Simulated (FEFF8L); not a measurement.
# Fine structure above the Cu K edge of Cu₃SbS₄

Cu₃SbS₄ (space group I4̄2m, No. 121), a = 5.391 Å and c = 10.763 Å. The EXAFS of one Cu site was computed with FEFF from the structure: scattering paths within 4.8 Å, amplitude factor 1. Left: the oscillations, weighted by k². Right: the size of their Fourier transform over k from 3 to 14.5 1/Å. Ticks at the foot mark the neighbours' distances.

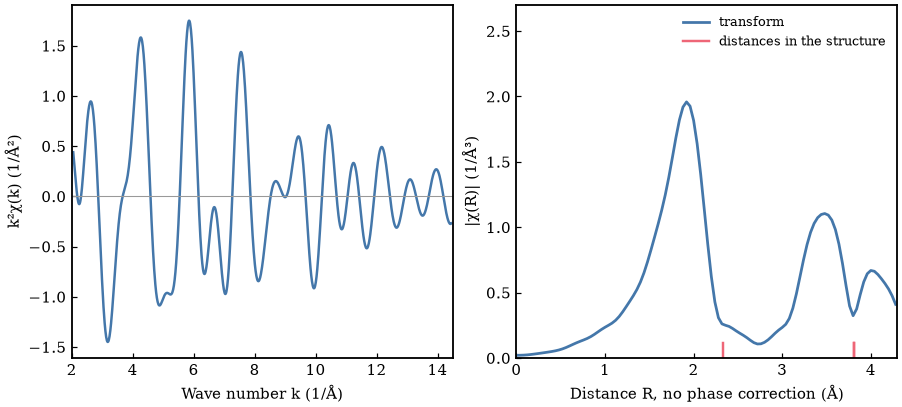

The transform's highest peak stands at 1.92 Å, 0.41 Å short of the nearest shell (four S at 2.33 Å): without a phase correction peaks appear at too small a distance. Farther out follow eight Cu at 3.81 Å and four Sb at 3.81 Å. The crystal has two inequivalent Cu sites, over which a measurement averages. The curves are for 77 K; the thermal damping follows a Debye model with 250 K, an assumed value. As all pairs share one Debye temperature, stiff bonds come out too soft and soft ones too stiff.

Wall times in the study that this comes from, which may hold more runs than are used here (FEFF8L, Cu3SbS4, core hole full), all on 1 thread of Arm Neoverse V1, shared host:

| run | wall time |
| --- | --- |
| EXAFS paths | 10 s |
| EXAFS from stored paths | 0.07 s |

Each time is that of one step. Some steps read the files of earlier runs, which need not all be listed here.
